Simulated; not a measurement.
# NiC₄N₆: which moments are parallel?

NiC₄N₆, orthorhombic, space group Pnnm (No. 58). Collinear spins, PBEsol+U. Arrows show the moments; their direction in space is only a way to draw them. Other atoms are drawn small. Thin lines mark a cell that repeats in the calculation.

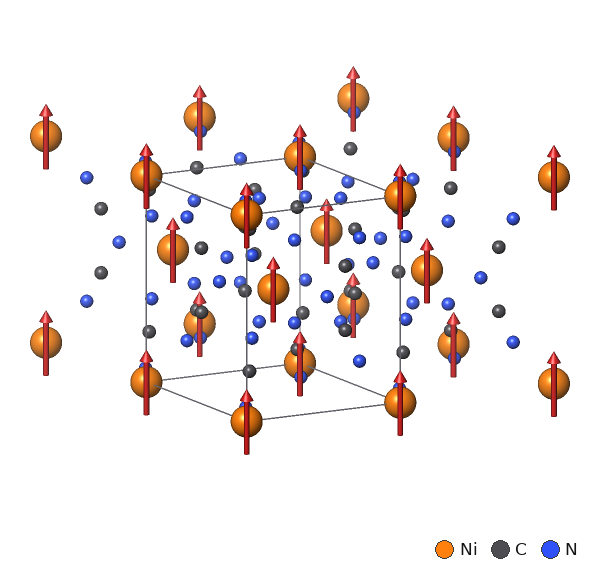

The Ni atoms carry 1.69 μB each, as the program attributes them to the atoms. All Ni moments point the same way: the order is ferromagnetic. Whether this order is the lowest in energy takes runs of other orders to tell.

Run time: 19 s on 16 threads of Arm Neoverse V2, shared host (SCF, PBEsol+U, spin-polarised, NiC4N6, 22 atoms, k-mesh 4×4×4, cutoff 420 eV).
